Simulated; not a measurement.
Run report: C2H7NSn, molecular dynamics

System: C2H7NSn, SMILES C[CH2][Sn][NH2].
Method: RKS BLYP/def2-SVP.

The geometry comes from this level: PBE0-D4/def2-TZVP. Figures and captions count atoms from 1; the log counts them from 0 in places.

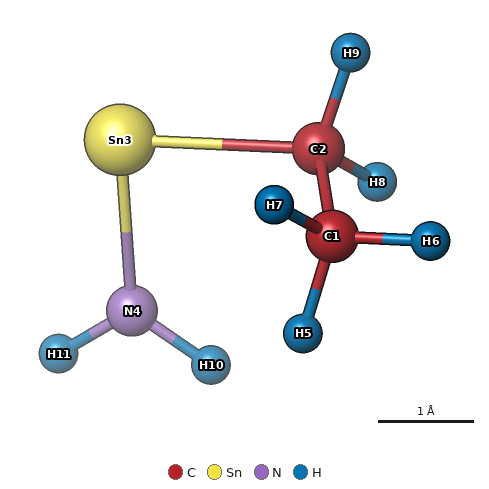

*The input geometry (ball-and-stick view, seen at a tilt; atoms are numbered from 1 in the order of the input). Sticks mark near contacts.*

Input
```yaml
crystal:
  periodic: [false, false, false]
  atoms:
    - {symbol: C, position_ang: [-0.949416, 1.034816, 0.391073]}
    - {symbol: C, position_ang: [-0.269621, -0.182384, 1.011083]}
    - {symbol: Sn, position_ang: [1.850796, -0.314654, 0.421223]}
    - {symbol: N, position_ang: [1.391089, -1.015798, -1.411329]}
    - {symbol: H, position_ang: [-0.918471, 1.002152, -0.701950]}
    - {symbol: H, position_ang: [-2.002316, 1.113520, 0.682408]}
    - {symbol: H, position_ang: [-0.468316, 1.970425, 0.695309]}
    - {symbol: H, position_ang: [-0.765144, -1.106583, 0.694831]}
    - {symbol: H, position_ang: [-0.333075, -0.142762, 2.102466]}
    - {symbol: H, position_ang: [0.455415, -1.206906, -1.738265]}
    - {symbol: H, position_ang: [2.074558, -1.208826, -2.126251]}
basis:
  gaussian: {orbitals: def2-SVP}
hamiltonian: {xc: {name: BLYP}}
md: {timestep: 1 fs, n_steps: 20, ensemble: nvt_langevin, temperature: 700, initial_velocities: maxwell_boltzmann, friction: 0.01, seed: 491}
```

Hardware: 4 threads of Arm Neoverse V1, 23 GiB of memory available, shared host.

Run as:
```bash
dft run in.yaml --threads 4 --pin off --events-out ev --progress --plain --max-ram 10444MiB
```

What the program printed
```
Functional definition: BLYP
  name "BLYP"
  cite "Becke, Phys. Rev. A 38, 3098 (1988) doi:10.1103/PhysRevA.38.3098"
  cite "Lee, Yang & Parr, Phys. Rev. B 37, 785 (1988) doi:10.1103/PhysRevB.37.785"
  parameter beta = 0.0042
  parameter a = 0.04918
  parameter b = 0.132
  parameter c = 0.2533
  parameter d = 0.349
  exchange = b88_x(beta = beta)
  correlation = lyp_c(a = a, b = b, c = c, d = d)
1185 factors; their error is unknown
mean field evaluation 1: about -9481.5058 eV, gradient 9.5e1 eV
mean field evaluation 2: about -9376.7909 eV, gradient 1.9e2 eV
mean field evaluation 4: about -9499.5761 eV, gradient 3.9e1 eV
mean field evaluation 8: about -9503.4429 eV, gradient 2.6e-1 eV
mean field evaluation 16: about -9503.4010 eV, gradient 2.2e-3 eV
mean field -9503.40102250 eV, -349.2435459402 hartree, gradient 2.1e-5 eV, S^2 0.000000; 0 other end points of the search recorded, 0 dependent functions left out
the calculation of the forces begins
reference -9503.40134079 eV, -349.2435576372 hartree; 24, 24 occupied and 79, 79 virtual orbitals, 1185 factors
md step     0: t =     0.00 fs  T =   636.4 K  F+E_penalty+E_count = -9503.40102250 eV  E_kin = 0.904820 eV  (30 SCF iters)
these checks for a lower state are left out or cut short: starts, cluster_reference, orbital_swaps, neighbouring_geometries, increment
1185 factors; their error is unknown
mean field -9503.33875722 eV, -349.2412577336 hartree, gradient 1.9e-5 eV, S^2 0.000000; 0 other end points of the search recorded, 0 dependent functions left out
[... from here on the field's lines of each further geometry are left out, up to the last ...]
md step     1: t =     1.00 fs  T =   586.3 K  F+E_penalty+E_count = -9503.33875722 eV  E_kin = 0.833685 eV  (31 SCF iters)
md step     2: t =     2.00 fs  T =   479.0 K  F+E_penalty+E_count = -9503.18038169 eV  E_kin = 0.681008 eV  (31 SCF iters)
md step     3: t =     3.00 fs  T =   464.3 K  F+E_penalty+E_count = -9503.05555905 eV  E_kin = 0.660219 eV  (32 SCF iters)
md step     4: t =     4.00 fs  T =   419.2 K  F+E_penalty+E_count = -9503.00597654 eV  E_kin = 0.596067 eV  (32 SCF iters)
md step     5: t =     5.00 fs  T =   350.2 K  F+E_penalty+E_count = -9502.98397506 eV  E_kin = 0.497979 eV  (32 SCF iters)
md step     6: t =     6.00 fs  T =   320.6 K  F+E_penalty+E_count = -9502.96842654 eV  E_kin = 0.455790 eV  (32 SCF iters)
md step     7: t =     7.00 fs  T =   305.4 K  F+E_penalty+E_count = -9502.95211593 eV  E_kin = 0.434295 eV  (32 SCF iters)
md step     8: t =     8.00 fs  T =   279.5 K  F+E_penalty+E_count = -9502.92983901 eV  E_kin = 0.397430 eV  (32 SCF iters)
md step     9: t =     9.00 fs  T =   352.6 K  F+E_penalty+E_count = -9502.97433121 eV  E_kin = 0.501282 eV  (32 SCF iters)
md step    10: t =    10.00 fs  T =   453.8 K  F+E_penalty+E_count = -9503.12544917 eV  E_kin = 0.645197 eV  (32 SCF iters)
md step    11: t =    11.00 fs  T =   597.1 K  F+E_penalty+E_count = -9503.28502429 eV  E_kin = 0.848994 eV  (32 SCF iters)
md step    12: t =    12.00 fs  T =   590.2 K  F+E_penalty+E_count = -9503.28243981 eV  E_kin = 0.839144 eV  (31 SCF iters)
md step    13: t =    13.00 fs  T =   489.4 K  F+E_penalty+E_count = -9503.14704996 eV  E_kin = 0.695919 eV  (31 SCF iters)
md step    14: t =    14.00 fs  T =   467.1 K  F+E_penalty+E_count = -9503.05113175 eV  E_kin = 0.664082 eV  (32 SCF iters)
md step    15: t =    15.00 fs  T =   477.4 K  F+E_penalty+E_count = -9503.03096048 eV  E_kin = 0.678866 eV  (32 SCF iters)
md step    16: t =    16.00 fs  T =   502.9 K  F+E_penalty+E_count = -9503.04172552 eV  E_kin = 0.715043 eV  (32 SCF iters)
md step    17: t =    17.00 fs  T =   481.0 K  F+E_penalty+E_count = -9503.03418630 eV  E_kin = 0.683981 eV  (32 SCF iters)
md step    18: t =    18.00 fs  T =   402.2 K  F+E_penalty+E_count = -9502.97425726 eV  E_kin = 0.571807 eV  (31 SCF iters)
md step    19: t =    19.00 fs  T =   376.5 K  F+E_penalty+E_count = -9502.88997912 eV  E_kin = 0.535271 eV  (31 SCF iters)
the calculation of the forces begins
reference -9502.87434548 eV, -349.2241909168 hartree; 24, 24 occupied and 79, 79 virtual orbitals, 1185 factors
1185 factors; their error is unknown
mean field evaluation 192: about -9502.9142 eV, gradient 9.3e-2 eV
mean field -9502.87402183 eV, -349.2241790230 hartree, gradient 2.5e-5 eV, S^2 0.000000; 1 other end points of the search recorded, 0 dependent functions left out
the calculation of the forces begins
reference -9502.87434548 eV, -349.2241909168 hartree; 24, 24 occupied and 79, 79 virtual orbitals, 1185 factors
md step    20: t =    20.00 fs  T =   340.6 K  F+E_penalty+E_count = -9502.87402183 eV  E_kin = 0.484298 eV  (31 SCF iters)
```

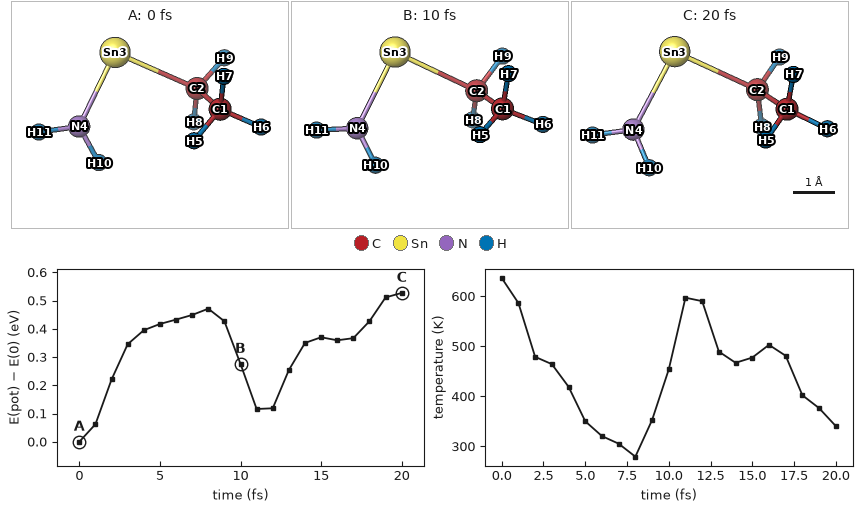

*Frames of the molecular dynamics (ball-and-stick, seen at a tilt) above the curves, on which the letters mark them.*

The trajectory kept here has 21 frames over 20 fs. The temperature starts at 636 K, ranges from 280 to 636 K and averages 471 K over the second half. The potential energy ends 0.527 eV above its first value. After an unweighted best fit of the last frame on the first, the root-mean-square displacement is 0.21 Å.

```
Total energy: -9502.87434548 eV, -349.2241909168 hartree
Atom 0 at    -1.093109     1.062675     0.499829 Å, force     0.060743    -1.653479     1.699831 eV/Å
Atom 1 at    -0.252457    -0.153524     1.033600 Å, force    -2.639094    -1.295867    -0.545490 eV/Å
Atom 2 at     1.885327    -0.283239     0.394557 Å, force    -0.146621    -0.768792    -1.254470 eV/Å
Atom 3 at     1.399418    -1.227369    -1.483536 Å, force    -0.301682     0.642801     0.993524 eV/Å
Atom 4 at    -1.185011     1.065433    -0.537951 Å, force     0.528090     0.119375    -2.697810 eV/Å
Atom 5 at    -2.150622     1.209126     0.745744 Å, force    -0.637818    -0.682985     0.989475 eV/Å
Atom 6 at    -0.641700     1.927953     0.871602 Å, force     1.112596     2.333183     0.325143 eV/Å
Atom 7 at    -0.936133    -1.107685     0.856376 Å, force     1.507725     1.064225     0.000111 eV/Å
Atom 8 at    -0.146590    -0.161052     2.127232 Å, force    -0.157112     0.386777     0.527003 eV/Å
Atom 9 at     0.497812    -1.266390    -1.975105 Å, force    -0.294046     0.046187     0.406591 eV/Å
Atom 10 at     2.064068    -1.608505    -2.136087 Å, force     0.967220    -0.191425    -0.443908 eV/Å
Dipole moment:     0.008290    -0.004484    -0.136882 e Å
```

Trajectory as extended XYZ (Å, eV, eV/Å), 9 of the 21 frames kept, from step=0 to step=20
```
11
Properties=species:S:1:pos:R:3:forces:R:3 step=0 time_fs=0.0 energy=-9503.40102 temperature=636.4
C    -0.9494    1.0348    0.3911    0.0078  -0.0892   0.0691
C    -0.2696   -0.1824    1.0111   -0.1596   0.0805  -0.0189
Sn    1.8508   -0.3147    0.4212    1.0282   0.2775   0.7935
N     1.3911   -1.0158   -1.4113   -0.0493  -0.0476  -0.0965
H    -0.9185    1.0022   -0.7019   -0.0124   0.0141  -0.5563
H    -2.0023    1.1135    0.6824   -0.5641   0.0789   0.1283
H    -0.4683    1.9704    0.6953    0.2196   0.4946   0.1355
H    -0.7651   -1.1066    0.6948   -0.2518  -0.4730  -0.1283
H    -0.3331   -0.1428    2.1025   -0.0223  -0.0090   0.5510
H     0.4554   -1.2069   -1.7383   -0.6893  -0.1721  -0.3021
H     2.0746   -1.2088   -2.1263    0.4932  -0.1547  -0.5751
11
Properties=species:S:1:pos:R:3:forces:R:3 step=2 time_fs=2.0 energy=-9503.18038 temperature=479.0
C    -0.9554    1.0301    0.4065   -0.3696   0.6506  -1.3113
C    -0.2765   -0.1926    1.0001    1.3644   2.2666   0.7750
Sn    1.8518   -0.3108    0.4205    0.9698   0.2397   0.6116
N     1.3868   -1.0413   -1.4114    0.9750  -0.0794  -0.3769
H    -0.8790    1.0499   -0.7621   -0.5743  -0.0693   1.5114
H    -2.0219    1.0447    0.7925    0.4231   0.3559  -0.7388
H    -0.4664    2.0040    0.7200   -0.2897  -0.5854  -0.0060
H    -0.6890   -1.1111    0.7424   -1.3725  -2.2042  -0.6715
H    -0.3111   -0.0566    2.0839    0.0110  -0.3344   0.6491
H     0.4488   -1.2025   -1.7414   -0.6640  -0.2320  -0.4969
H     2.1237   -1.2266   -2.1112   -0.4732  -0.0081   0.0543
11
Properties=species:S:1:pos:R:3:forces:R:3 step=5 time_fs=5.0 energy=-9502.98397 temperature=350.2
C    -0.9741    1.0274    0.4269   -0.1883   0.7359  -1.3052
C    -0.2811   -0.1910    0.9879    0.9507  -0.3484   1.2194
Sn    1.8555   -0.3053    0.4187    0.7758   0.0910   0.3017
N     1.3822   -1.0809   -1.4124    0.0982  -0.1395  -0.5725
H    -0.8412    1.1168   -0.7396   -1.0951  -0.2997   1.5284
H    -2.0096    0.9633    0.8970    0.2835   0.7540  -1.2520
H    -0.4809    2.0019    0.7588   -0.3995  -0.7871   0.1321
H    -0.6694   -1.2334    0.7720   -0.3124   0.9088   0.1136
H    -0.2763    0.0290    2.0904   -0.0118  -0.8450  -0.1717
H     0.4132   -1.1959   -1.7783    0.7796  -0.0913  -0.0772
H     2.1606   -1.2725   -2.0777   -0.8806   0.0212   0.0833
11
Properties=species:S:1:pos:R:3:forces:R:3 step=8 time_fs=8.0 energy=-9502.92984 temperature=279.5
C    -0.9899    1.0299    0.4359   -0.5954  -1.4393   0.7885
C    -0.2791   -0.1877    0.9849    0.7271  -1.3501   1.1612
Sn    1.8619   -0.3007    0.4173    0.5371  -0.1107  -0.0660
N     1.3790   -1.1145   -1.4192   -0.4242   0.3182   0.6995
H    -0.8898    1.1730   -0.6092   -0.7375  -0.2505  -1.9872
H    -1.9856    0.9589    0.8877   -0.8473   0.6315  -0.6771
H    -0.5291    1.9198    0.7793    0.7677   1.4932   1.1256
H    -0.6794   -1.2824    0.8046    0.0750   1.9038   0.1756
H    -0.2419    0.0337    2.0900   -0.0831  -0.8075  -0.2670
H     0.4310   -1.1950   -1.8146    0.3354  -0.1466  -0.1149
H     2.1417   -1.3219   -2.0436    0.2452  -0.2419  -0.8382
11
Properties=species:S:1:pos:R:3:forces:R:3 step=10 time_fs=10.0 energy=-9503.12545 temperature=453.8
C    -1.0006    1.0266    0.4417   -0.2048  -0.8644   1.7874
C    -0.2741   -0.1875    0.9915    0.7226  -0.4671   0.5369
Sn    1.8675   -0.2979    0.4154    0.4248  -0.2263  -0.3259
N     1.3783   -1.1347   -1.4259   -0.0101   0.4810   1.1836
H    -0.9648    1.1898   -0.5868   -0.3359  -0.1286  -2.6691
H    -2.0081    0.9845    0.8503   -0.9472   0.4073  -0.2369
H    -0.5370    1.9201    0.8250    0.4309   0.9798   0.6977
H    -0.6835   -1.2263    0.8434   -0.2355   0.6811  -0.1639
H    -0.2206    0.0027    2.0770   -0.0649  -0.4124   0.3835
H     0.4584   -1.2075   -1.8420   -0.5171  -0.1503  -0.2367
H     2.1108   -1.3712   -2.0620    0.7373  -0.3001  -0.9567
11
Properties=species:S:1:pos:R:3:forces:R:3 step=12 time_fs=12.0 energy=-9503.28244 temperature=590.2
C    -1.0136    1.0217    0.4554   -0.0124   1.3894   0.0325
C    -0.2695   -0.1877    0.9958    1.0602   1.4054   0.8790
Sn    1.8725   -0.2956    0.4128    0.3090  -0.3341  -0.5696
N     1.3797   -1.1551   -1.4316    0.5239   0.0407  -0.0803
H    -1.0528    1.1942   -0.6576    0.1571  -0.4200   0.4001
H    -2.0637    1.0285    0.8133   -0.1665   0.1419  -0.0405
H    -0.5242    1.9682    0.8896   -0.5516  -0.7427  -0.4716
H    -0.7056   -1.1469    0.8773   -0.9441  -1.4645  -0.5789
H    -0.1884   -0.0418    2.0938   -0.1076  -0.0916   0.1461
H     0.4673   -1.2310   -1.8908   -0.2420  -0.0329   0.1717
H     2.1001   -1.4384   -2.1119   -0.0262   0.1084   0.1115
11
Properties=species:S:1:pos:R:3:forces:R:3 step=15 time_fs=15.0 energy=-9503.03096 temperature=477.4
C    -1.0387    1.0274    0.4763   -0.3844   2.2634  -1.0873
C    -0.2621   -0.1760    1.0035   -0.3368  -0.0111   1.1882
Sn    1.8794   -0.2908    0.4074    0.1126  -0.5219  -0.8949
N     1.3858   -1.1853   -1.4457    0.5934  -0.3084  -0.9953
H    -1.1593    1.1727   -0.7229    0.8378  -0.4178   2.1898
H    -2.1292    1.1165    0.7674    0.5413  -0.3416   0.2938
H    -0.5320    1.9865    0.9433   -0.8431  -1.1180  -1.1035
H    -0.8011   -1.1289    0.8903   -0.0341  -0.3732  -0.4821
H    -0.1598   -0.1128    2.1365   -0.2147   0.2570  -0.6258
H     0.4881   -1.2607   -1.9596   -0.0868   0.1254   0.6625
H     2.0753   -1.5286   -2.1641   -0.1851   0.4462   0.8547
11
Properties=species:S:1:pos:R:3:forces:R:3 step=18 time_fs=18.0 energy=-9502.97426 temperature=402.2
C    -1.0698    1.0494    0.4902   -0.7031  -0.2400  -0.2826
C    -0.2527   -0.1589    1.0226   -2.4140  -1.7105   0.0206
Sn    1.8831   -0.2858    0.3998   -0.0548  -0.7064  -1.1697
N     1.3946   -1.2122   -1.4683   -0.3587   0.5209   0.7759
H    -1.2051    1.1072   -0.6203    0.9280   0.0033   0.1063
H    -2.1556    1.1923    0.7355    0.1551  -0.7102   0.7981
H    -0.6085    1.9295    0.9121    0.4452   1.2194  -0.2143
H    -0.9169   -1.1420    0.8708    1.4800   1.3164  -0.0758
H    -0.1479   -0.1522    2.1335   -0.2112   0.4077   0.0008
H     0.5122   -1.2799   -1.9853   -0.6156   0.1495   0.5274
H     2.0396   -1.5774   -2.1429    1.3490  -0.2499  -0.4866
11
Properties=species:S:1:pos:R:3:forces:R:3 step=20 time_fs=20.0 energy=-9502.87402 temperature=340.6
C    -1.0931    1.0627    0.4998    0.0607  -1.6535   1.6998
C    -0.2525   -0.1535    1.0336   -2.6391  -1.2959  -0.5455
Sn    1.8853   -0.2832    0.3946   -0.1466  -0.7688  -1.2545
N     1.3994   -1.2274   -1.4835   -0.3017   0.6428   0.9935
H    -1.1850    1.0654   -0.5380    0.5281   0.1194  -2.6978
H    -2.1506    1.2091    0.7457   -0.6378  -0.6830   0.9895
H    -0.6417    1.9280    0.8716    1.1126   2.3332   0.3251
H    -0.9361   -1.1077    0.8564    1.5077   1.0642   0.0001
H    -0.1466   -0.1611    2.1272   -0.1571   0.3868   0.5270
H     0.4978   -1.2664   -1.9751   -0.2940   0.0462   0.4066
H     2.0641   -1.6085   -2.1361    0.9672  -0.1914  -0.4439
```

Key numbers

| quantity | value |
| --- | --- |
| outcome | finished |
| mean temperature over the second half | 471 K |
| trajectory | 20 steps, 20 fs |
| ensemble | nvt_langevin |
| temperature in the input | 700 K |
| time step | 1 fs |
| potential energy (last step) | −9502.8743 eV |
| SCF solution under orbital rotations (last step) | stable |
| largest force (length of the vector) (last step) | 2.990 eV/Å |
| dipole moment (last step) | 0.66 D |
| wall time | 23 s (CPU time 84 s) |
| peak memory | 0.43 GiB |

Remarks

So short a trajectory is not equilibrated. The logged temperature at the start can lie below the typed one, since it is counted over all degrees of freedom. The temperature stays far from the 700 K of the thermostat over the second half: the run isn't equilibrated.
